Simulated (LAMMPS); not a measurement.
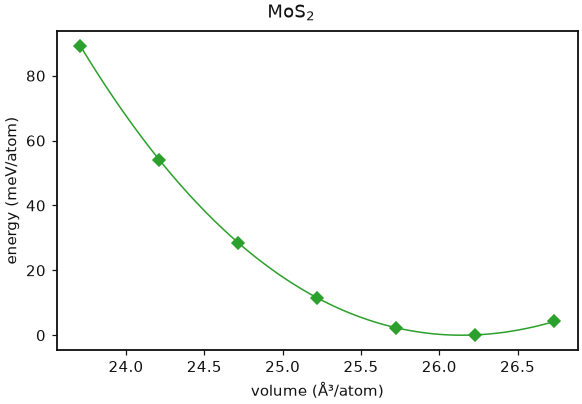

Plotted: energy against volume for MoS₂, space group P-3m1 (No. 164).

Cell as given: a = 3.184 Å, b = 3.184 Å, c = 34.479 Å, α = 90.00°, β = 90.00°, γ = 120.00°; 12 atoms.

Calculation (LAMMPS 22 Jul 2025 update 4): interatomic potential or force field; energies at scaled volumes of the given cell, shape and fractions fixed unless a setting frees them, counted from the fit's minimum, third-order Birch-Murnaghan fit.

```json
{"setting": "method", "value": "REBO"}
{"setting": "potentials", "value": "MoS.rebomos"}
```

The numbers behind the figure:

```json
{"volume (Å³/atom)": "23.71", "energy (meV/atom)": "89.17"}
{"volume (Å³/atom)": "24.21", "energy (meV/atom)": "54.08"}
{"volume (Å³/atom)": "24.72", "energy (meV/atom)": "28.47"}
{"volume (Å³/atom)": "25.22", "energy (meV/atom)": "11.49"}
{"volume (Å³/atom)": "25.73", "energy (meV/atom)": "2.29"}
{"volume (Å³/atom)": "26.23", "energy (meV/atom)": "0.10"}
{"volume (Å³/atom)": "26.74", "energy (meV/atom)": "4.23"}
```

Keep in mind: shape and atomic fractions are frozen while scaling, which makes layered, chain and framework solids too stiff.

Time and hardware: the LAMMPS run behind this took 0.17 s on one thread of Arm Neoverse V1. The command was `lmp -in in.lammps -log none -nocite`. The host was shared, so the time is rough.
